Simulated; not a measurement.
# The crystal structure of Rh₂O₃

Rh₂O₃, orthorhombic, space group Pbcn (No. 60), a = 7.225 Å, b = 5.163 Å and c = 5.350 Å. The picture shows the structure after relaxing cell and atoms with PBEsol.

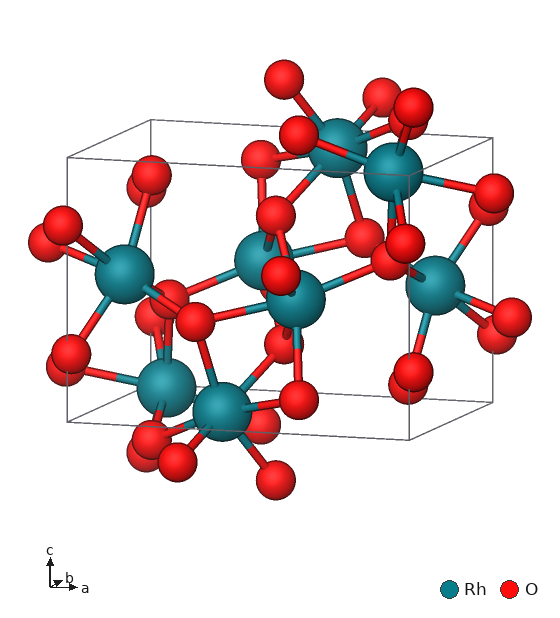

The frame is the conventional cell. Atoms beyond the cell are drawn where they complete the neighbours of those inside.

Around each Rh lie six O, 1.98–2.09 Å away. Each O is bound to four Rh. Taken together, the bonds run through the whole crystal in three dimensions.

With 4 formula units in a cell of 199.6 Å³ the density is 8.45 g/cm³. The run says nothing on whether this crystal structure is the stable one.

Cost of the run (cell relaxation, PBEsol, Rh2O3, 20 atoms, k-mesh 4×5×5, cutoff 420 eV): 47 s of wall time on 4 threads of Intel Xeon Platinum 8488C (Sapphire Rapids), shared host.
